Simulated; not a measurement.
# B2FH4N: single points with varied inputs, part 2 of 2

Gaussian basis; the settings change from run to run. Earlier steps stand in the parts before.

### 6 PBE/def2-TZVPD

Set apart from the defaults: atoms shaken by 0.08 Å, relativity set to scalar.

The input, in.yaml:

```yaml
crystal:
  periodic: [false, false, false]
  atoms:
    - {symbol: N, position_ang: [-0.523465, 1.152169, -0.052009]}
    - {symbol: B, position_ang: [0.277913, 0.123016, -0.535648]}
    - {symbol: B, position_ang: [0.434465, -1.271255, 0.232618]}
    - {symbol: F, position_ang: [1.076096, -2.403221, -0.116204]}
    - {symbol: H, position_ang: [-0.809556, 2.003855, -0.388504]}
    - {symbol: H, position_ang: [-0.922040, 1.131297, 1.023268]}
    - {symbol: H, position_ang: [0.580159, 0.357749, -1.553473]}
    - {symbol: H, position_ang: [-0.092524, -1.566205, 1.281538]}
basis:
  gaussian: {orbitals: def2-TZVPD}
hamiltonian: {xc: {name: PBE}, pseudopotentials: {relativity: scalar}}
output: {forces: true}
```

Launch:

```sh
dft run in.yaml --threads 2 --pin off --events-out ev --progress --plain --max-ram 4352MiB
```

Standard output:

```text
Functional definition: PBE
  name "PBE"
  cite "Perdew, Burke & Ernzerhof, Phys. Rev. Lett. 77, 3865 (1996) doi:10.1103/PhysRevLett.77.3865"
  parent pbe
  parameter kappa = 0.804
  parameter beta = 0.06672455060314922
  exchange = pbe_x(kappa = kappa, mu = beta*pi^2/3)
  correlation = pbe_c(beta = beta)
910 factors; their error is unknown
mean field evaluation 1: about -5614.7409 eV, gradient 6.8e1 eV
mean field evaluation 2: about -5585.4955 eV, gradient 1.2e2 eV
mean field evaluation 4: about -5624.1299 eV, gradient 9.7e0 eV
mean field evaluation 8: about -5624.3334 eV, gradient 5.9e-2 eV
mean field evaluation 16: about -5624.3163 eV, gradient 1.0e-4 eV
mean field -5624.31632254 eV, -206.6898125547 hartree, gradient 2.9e-5 eV, S^2 0.000000; 0 other end points of the search recorded, 0 dependent functions left out
the calculation of the forces begins
reference -5624.31637943 eV, -206.6898146456 hartree; 15, 15 occupied and 172, 172 virtual orbitals, 910 factors
Total energy: -5624.31637943 eV, -206.6898146456 hartree
Relativity: scalar
Atom 0 at    -0.523465     1.152169    -0.052009 Å, force    -0.784518    -2.538108     5.840300 eV/Å
Atom 1 at     0.277913     0.123016    -0.535648 Å, force    -1.273441     1.462308     0.867084 eV/Å
Atom 2 at     0.434465    -1.271255     0.232618 Å, force    -0.026444    -2.499651     2.122246 eV/Å
Atom 3 at     1.076096    -2.403221    -0.116204 Å, force     0.436210     0.344163    -0.912063 eV/Å
Atom 4 at    -0.809556     2.003855    -0.388504 Å, force    -0.431803     2.456992    -1.744972 eV/Å
Atom 5 at    -0.922040     1.131297     1.023268 Å, force     1.155028    -0.274520    -3.118124 eV/Å
Atom 6 at     0.580159     0.357749    -1.553473 Å, force     1.342056     0.465566    -3.416590 eV/Å
Atom 7 at    -0.092524    -1.566205     1.281538 Å, force    -0.417089     0.583250     0.362119 eV/Å
Dipole moment:    -0.275995     0.575390     0.124369 e Å
```

Wall time 3.1 s (2 threads of Intel Xeon Platinum 8488C, shared host).

Largest force 6.416 eV/Å, dipole 3.12 D.

### 7 PBE-QIDH/def2-TZVPD

Set apart from the defaults: finite nuclei.

The input, in.yaml:

```yaml
crystal:
  periodic: [false, false, false]
  atoms:
    - {symbol: N, position_ang: [-0.552169, 1.185944, 0.037497]}
    - {symbol: B, position_ang: [0.204450, 0.189220, -0.562017]}
    - {symbol: B, position_ang: [0.417015, -1.266798, 0.315171]}
    - {symbol: F, position_ang: [1.145853, -2.266400, -0.164589]}
    - {symbol: H, position_ang: [-0.740211, 2.080609, -0.385138]}
    - {symbol: H, position_ang: [-0.969962, 1.080381, 0.948713]}
    - {symbol: H, position_ang: [0.655993, 0.417325, -1.650292]}
    - {symbol: H, position_ang: [-0.068867, -1.477282, 1.404956]}
basis:
  gaussian: {orbitals: def2-TZVPD, nuclear_model: gaussian}
hamiltonian: {xc: {name: PBE-QIDH}}
output: {forces: true}
```

The command is unchanged.

Standard output:

```text
Functional definition: PBE-QIDH
  name "PBE-QIDH"
  cite "Brémond, Sancho-García, Pérez-Jiménez & Adamo, J. Chem. Phys. 141, 031101 (2014) doi:10.1063/1.4890314"
  cite "Perdew, Burke & Ernzerhof, Phys. Rev. Lett. 77, 3865 (1996) doi:10.1103/PhysRevLett.77.3865"
  parameter a = 3^(-1/3)
  parameter c = 1/3
  exchange = (1 - a)*pbe_x + a*exact_x
  correlation = (1 - c)*pbe_c + c*(mp2_os + mp2_ss)
1267 factors; integrals over basis functions are off by at most 1.1e-3 eV
mean field evaluation 1: about -5611.5043 eV, gradient 4.3e1 eV
mean field evaluation 2: about -5611.5039 eV, gradient 4.3e1 eV
mean field evaluation 4: about -5614.8891 eV, gradient 3.1e0 eV
mean field evaluation 8: about -5614.9145 eV, gradient 7.7e-2 eV
mean field evaluation 16: about -5614.9145 eV, gradient 9.1e-6 eV
mean field -5614.91454362 eV, -206.3443035521 hartree, gradient 2.8e-6 eV, S^2 0.000000; 0 other end points of the search recorded, 0 dependent functions left out
4 core orbitals not correlated: weight in the atoms' cores, before any rotation towards them, 1.000 or more for the frozen orbitals, at most 0.000 for the correlated occupied ones
reference -5614.91455928 eV, -206.3443041277 hartree; 11, 11 occupied and 172, 172 virtual orbitals, 1267 factors
second order -19.88206950 eV of doubles, -0.00000000 eV of singles
the calculation of the forces begins
Total energy: -5621.54191578 eV, -206.5878549869 hartree
Atom 0 at    -0.552169     1.185944     0.037497 Å, force    -0.096493     0.116767     0.085622 eV/Å
Atom 1 at     0.204450     0.189220    -0.562017 Å, force     0.023925     0.053057    -0.095541 eV/Å
Atom 2 at     0.417015    -1.266798     0.315171 Å, force     0.012863    -0.129555     0.092476 eV/Å
Atom 3 at     1.145853    -2.266400    -0.164589 Å, force    -0.069971     0.102604     0.038832 eV/Å
Atom 4 at    -0.740211     2.080609    -0.385138 Å, force     0.038978    -0.162028     0.066658 eV/Å
Atom 5 at    -0.969962     1.080381     0.948713 Å, force     0.077415     0.012732    -0.162721 eV/Å
Atom 6 at     0.655993     0.417325    -1.650292 Å, force    -0.040878    -0.023470     0.102102 eV/Å
Atom 7 at    -0.068867    -1.477282     1.404956 Å, force     0.054161     0.029892    -0.127427 eV/Å
Dipole moment:    -0.314480     0.480792     0.181911 e Å
```

Wall time 13 s (2 threads of Intel Xeon Platinum 8488C, shared host); peak memory 0.63 GiB.

Largest force 0.181 eV/Å, dipole 2.89 D.

### 8 revPBE0/6-31G

This run has a grid of angular degree 23, a point charge of 0.50 e beside it, D3(BJ) dispersion, relativity set to scalar.

Changes to in.yaml since step 7:

```diff
@@ -12,4 +12,3 @@
 basis:
-  gaussian: {orbitals: def2-TZVPD, nuclear_model: gaussian}
-hamiltonian: {xc: {name: PBE-QIDH}}
-output: {forces: true}
+  gaussian: {orbitals: 6-31G, final_grid: {core_spheres: 8, valence_spheres: 7, degree: 23}, point_charges: [{charge: 0.50, position_ang: [5.994, 0.938, -0.813]}]}
+hamiltonian: {xc: {name: revPBE0}, dispersion: d3bj, pseudopotentials: {relativity: scalar}}
```

The command is unchanged.

Standard output:

```text
Functional definition: revPBE0
  name "revPBE0"
  cite "Zhang & Yang, Phys. Rev. Lett. 80, 890 (1998) doi:10.1103/PhysRevLett.80.890"
  cite "Adamo & Barone, J. Chem. Phys. 110, 6158 (1999) doi:10.1063/1.478522"
  cite "Perdew, Burke & Ernzerhof, Phys. Rev. Lett. 77, 3865 (1996) doi:10.1103/PhysRevLett.77.3865"
  parameter a = 0.25
  parameter kappa = 1.245
  parameter beta = 0.06672455060314922
  exchange = (1 - a)*pbe_x(kappa = kappa, mu = beta*pi^2/3) + a*exact_x
  correlation = pbe_c(beta = beta)
587 factors; integrals over basis functions are off by at most 2.4e-4 eV
mean field evaluation 1: about -5621.8415 eV, gradient 4.5e1 eV
mean field evaluation 2: about -5617.3126 eV, gradient 6.3e1 eV
mean field evaluation 4: about -5625.7547 eV, gradient 1.6e0 eV
mean field evaluation 8: about -5625.7467 eV, gradient 1.1e-1 eV
mean field -5625.74671667 eV, -206.7423785695 hartree, gradient 2.6e-5 eV, S^2 0.000000; 0 other end points of the search recorded, 0 dependent functions left out
reference -5625.74673770 eV, -206.7423793422 hartree; 15, 15 occupied and 29, 29 virtual orbitals, 587 factors
Total energy: -5625.98592024 eV, -206.7511691387 hartree
Relativity: scalar
```

It took 0.55 s on 2 threads of Intel Xeon Platinum 8488C, shared host.

### 9 B2PLYP/6-31G

This run has atoms shaken by 0.15 Å.

The input, in.yaml:

```yaml
crystal:
  periodic: [false, false, false]
  atoms:
    - {symbol: N, position_ang: [-0.492856, 1.063437, 0.438528]}
    - {symbol: B, position_ang: [0.360004, 0.313959, -0.223448]}
    - {symbol: B, position_ang: [0.405147, -1.234098, 0.185444]}
    - {symbol: F, position_ang: [1.189148, -2.325659, -0.132330]}
    - {symbol: H, position_ang: [-0.583351, 1.900048, -0.527458]}
    - {symbol: H, position_ang: [-0.832107, 0.989762, 1.045652]}
    - {symbol: H, position_ang: [0.870337, 0.097267, -1.414491]}
    - {symbol: H, position_ang: [-0.070691, -1.419579, 1.518360]}
basis:
  gaussian: {orbitals: 6-31G}
hamiltonian: {xc: {name: B2PLYP}}
output: {forces: true}
```

The command is unchanged.

Standard output:

```text
Functional definition: B2PLYP
  name "B2PLYP"
  cite "Grimme, J. Chem. Phys. 124, 034108 (2006) doi:10.1063/1.2148954"
  cite "Becke, Phys. Rev. A 38, 3098 (1988) doi:10.1103/PhysRevA.38.3098"
  cite "Lee, Yang & Parr, Phys. Rev. B 37, 785 (1988) doi:10.1103/PhysRevB.37.785"
  parameter a = 0.53
  parameter c = 0.27
  exchange = (1 - a)*b88_x + a*exact_x
  correlation = (1 - c)*lyp_c + c*(mp2_os + mp2_ss)
587 factors; integrals over basis functions are off by at most 2.9e-4 eV
mean field evaluation 1: about -5601.4753 eV, gradient 4.7e1 eV
mean field evaluation 2: about -5601.4679 eV, gradient 4.7e1 eV
mean field evaluation 4: about -5606.1871 eV, gradient 3.2e0 eV
mean field evaluation 8: about -5606.2180 eV, gradient 1.2e-1 eV
mean field evaluation 16: about -5606.2181 eV, gradient 1.4e-4 eV
mean field -5606.21808517 eV, -206.0247145988 hartree, gradient 4.8e-6 eV, S^2 0.000000; 0 other end points of the search recorded, 0 dependent functions left out
4 core orbitals not correlated: weight in the atoms' cores, before any rotation towards them, 1.000 or more for the frozen orbitals, at most 0.000 for the correlated occupied ones
reference -5606.21820623 eV, -206.0247190478 hartree; 11, 11 occupied and 29, 29 virtual orbitals, 587 factors
second order -11.79909795 eV of doubles, -0.00000000 eV of singles
the calculation of the forces begins
Total energy: -5609.40396268 eV, -206.1417934378 hartree
Atom 0 at    -0.492856     1.063437     0.438528 Å, force    20.546717    10.623280   -42.815464 eV/Å
Atom 1 at     0.360004     0.313959    -0.223448 Å, force     2.811964    -5.303028    -4.570289 eV/Å
Atom 2 at     0.405147    -1.234098     0.185444 Å, force     0.513720    -2.384073     6.640107 eV/Å
Atom 3 at     1.189148    -2.325659    -0.132330 Å, force    -0.381975     0.345144    -0.983301 eV/Å
Atom 4 at    -0.583351     1.900048    -0.527458 Å, force    -0.955675    -1.979443     5.192133 eV/Å
Atom 5 at    -0.832107     0.989762     1.045652 Å, force   -22.024106    -3.865534    38.073795 eV/Å
Atom 6 at     0.870337     0.097267    -1.414491 Å, force    -0.682232     2.734520     0.905457 eV/Å
Atom 7 at    -0.070691    -1.419579     1.518360 Å, force     0.171589    -0.170866    -2.442438 eV/Å
Dipole moment:    -0.393653     0.690417    -0.104310 e Å
```

Wall time 1.8 s (2 threads of Intel Xeon Platinum 8488C, shared host).

Largest force 48.664 eV/Å, dipole 3.85 D.

### 10 r2SCAN/x2c-TZVPPall

Options: D4 dispersion.

The input, in.yaml:

```yaml
crystal:
  periodic: [false, false, false]
  atoms:
    - {symbol: N, position_ang: [-0.552169, 1.185944, 0.037497]}
    - {symbol: B, position_ang: [0.204450, 0.189220, -0.562017]}
    - {symbol: B, position_ang: [0.417015, -1.266798, 0.315171]}
    - {symbol: F, position_ang: [1.145853, -2.266400, -0.164589]}
    - {symbol: H, position_ang: [-0.740211, 2.080609, -0.385138]}
    - {symbol: H, position_ang: [-0.969962, 1.080381, 0.948713]}
    - {symbol: H, position_ang: [0.655993, 0.417325, -1.650292]}
    - {symbol: H, position_ang: [-0.068867, -1.477282, 1.404956]}
basis:
  gaussian: {orbitals: x2c-TZVPPall}
hamiltonian: {xc: {name: r2SCAN}, dispersion: d4}
```

Launched as before.

Standard output:

```text
Functional definition: r2SCAN
  name "r2SCAN"
  cite "Furness, Kaplan, Ning, Perdew & Sun, J. Phys. Chem. Lett. 11, 8208 (2020) doi:10.1021/acs.jpclett.0c02405"
  cite "Furness, Kaplan, Ning, Perdew & Sun, J. Phys. Chem. Lett. 11, 9248 (2020) doi:10.1021/acs.jpclett.0c03077"
  parent r2scan
  parameter k0 = 0.174
  parameter k1 = 0.065
  parameter a1 = 4.9479
  exchange = r2scan_x(k0 = k0, k1 = k1, a1 = a1)
  correlation = r2scan_c
887 factors; their error is unknown
mean field evaluation 1: about -5621.6115 eV, gradient 6.4e1 eV
mean field evaluation 2: about -5604.6127 eV, gradient 1.0e2 eV
mean field evaluation 4: about -5629.2604 eV, gradient 5.8e0 eV
mean field evaluation 8: about -5629.3306 eV, gradient 2.0e-1 eV
mean field evaluation 16: about -5629.3157 eV, gradient 7.8e-5 eV
mean field -5629.31571160 eV, -206.8735367142 hartree, gradient 1.9e-5 eV, S^2 0.000000; 0 other end points of the search recorded, 0 dependent functions left out
reference -5629.31572385 eV, -206.8735371642 hartree; 15, 15 occupied and 165, 165 virtual orbitals, 887 factors
Total energy: -5629.33969748 eV, -206.8744181789 hartree
Relativity: scalar
```

It took 2.3 s on 2 threads of Intel Xeon Platinum 8488C, shared host.

### 11 The runs in one table

| level | charge | multiplicity | geometry | functions | energy (eV) | time |
| --- | --- | --- | --- | --- | --- | --- |
| r2SCAN50/pcseg-2 | 0 | 1 | relaxed | 176 | -5624.517 | 3.1 s |
| BLYP/def2-mTZVPP | 0 | 1 | relaxed | 106 | -5627.407 | 1.1 s |
| wPBEh/def2-TZVPD | 0 | 1 | shaken | 187 | -5617.610 | 17 s |
| B2PLYP/6-31G* | 0 | 1 | scaled | 68 | -5620.253 | 8 s |
| PBE/def2-TZVPD | 0 | 1 | shaken | 187 | -5624.316 | 3.1 s |
| PBE-QIDH/def2-TZVPD | 0 | 1 | relaxed | 187 | -5621.542 | 13 s |
| revPBE0/6-31G | 0 | 1 | relaxed, point charge | 44 | -5625.986 | 0.55 s |
| B2PLYP/6-31G | 0 | 1 | shaken | 44 | -5609.404 | 1.8 s |
| r2SCAN/x2c-TZVPPall | 0 | 1 | relaxed | 180 | -5629.340 | 2.3 s |

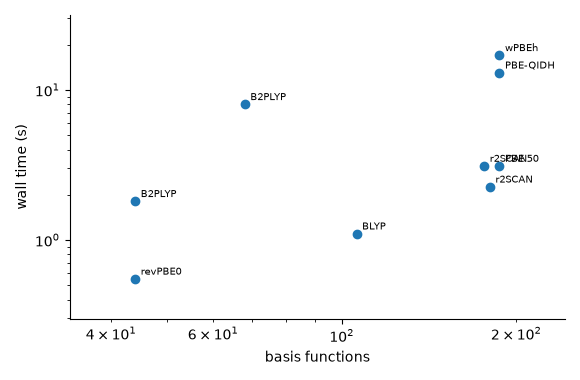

Wall time against the number of basis functions (shared host).

### 12 What came out

What follows sums up all 2 parts.

| quantity | value |
| --- | --- |
| runs | 9 |
| quickest | revPBE0/6-31G, 0.55 s |
| slowest | wPBEh/def2-TZVPD, 17 s |
| spread of total energies, same state and geometry | 7.8 eV |
| dipole, same state and geometry | 2.89 to 2.94 D |

Run time spans a factor of 31, from revPBE0/6-31G to wPBEh/def2-TZVPD. The jobs differ in tasks and options as well as level. The totals spread over 8 eV; they can't be compared across methods or bases. At the PBE0-D4/def2-TZVP geometry and in the same state, runs without warnings or point charges leave forces up to 0.78 eV/Å (BLYP/def2-mTZVPP), against 48.7 eV/Å where the atoms were moved. At that geometry and state the dipole changes by 2 % between the lowest and highest value.
